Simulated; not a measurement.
# V_C(1) in SiC: formation energy and charge states

A C vacancy (V_C(1)) in SiC (P6₃mc), in a supercell of 108 atoms, by r²SCAN. The number in brackets tells inequivalent sites apart, in the order of the run's input. Zero on the horizontal axis is the valence edge.

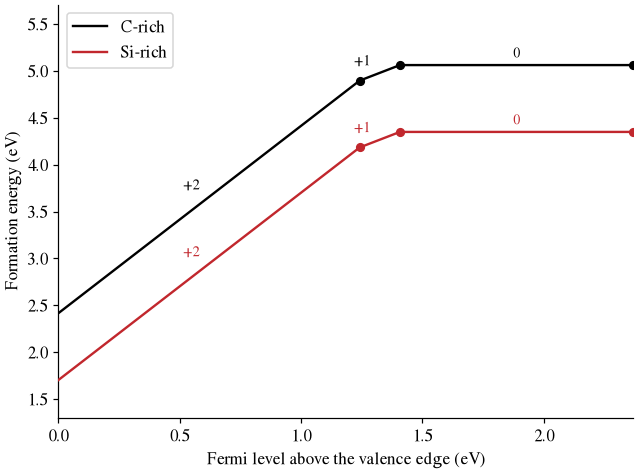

From the valence edge to the conduction edge the lowest charge state goes +2 → +1 → 0 → −2. The transition levels are ε(+2/+1) = 1.24 eV, ε(+1/0) = 1.41 eV and ε(0/−2) = 2.37 eV, counted from the valence edge. −1 is never the lowest state: the defect goes from 0 straight to −2, which is called negative-U behaviour. ε(0/−2) lies so close to a band edge that a cell of 108 atoms can't tell it from a shallow level. The range of +1 is narrower than the shift that the finite-size corrections give these levels, so it is uncertain. Going from C-rich to Si-rich conditions lowers all formation energies by 0.71 eV and leaves the transition levels where they are. Each limit is set by that element alone; where another compound of these elements is stable, the true range is narrower. Charge states from +2 to −2 were run. The corrections for finite cell size reach 0.78 eV. The gap is 2.37 eV in r²SCAN, as a rule still less than the measured one.

Values given without a source come from calculations.

Measured cost of this study's runs, whether or not they are used above, all on 4 threads of Arm Neoverse V2, shared host:

| run | level | formula | atoms | charge | k-mesh | cutoff | runs | wall time |
| --- | --- | --- | --- | --- | --- | --- | --- | --- |
| relaxation of atoms | r2SCAN | Si54C53 | 107 | -2 to +2 | 1×1×1 | 500 eV | 3 | 2.5 to 3.8 min each |
| relaxation of atoms | r2SCAN, spin-polarised | Si54C53 | 107 | -2 to +2 | 1×1×1 | 500 eV | 5 | 7.1 to 18 min each |
| relaxation of atoms and bands | r2SCAN | SiC | 12 | 0 | 3×3×1 | 500 eV | 1 | 56 s |
| SCF, from a saved state | r2SCAN | Si54C53 | 107 | -2 to +2 | 2×2×2 | 500 eV | 9 | 2.2 to 2.9 min each |
| SCF and fields at the nuclei, from a saved state | r2SCAN, spin-polarised | Si54C53 | 107 | -2 to +2 | 2×2×2 | 500 eV | 5 | 7.1 to 12 min each |
| SCF and bands | r2SCAN | SiC | 12 | 0 | 6×6×2 | 500 eV | 1 | 53 s |
| place-levels (post-processing) | r2SCAN | Si54C53 | 107 | 0 | – | – | 1 | 1 s |

Each time is that of one step. Some steps read the files of earlier runs, which need not all be listed here.
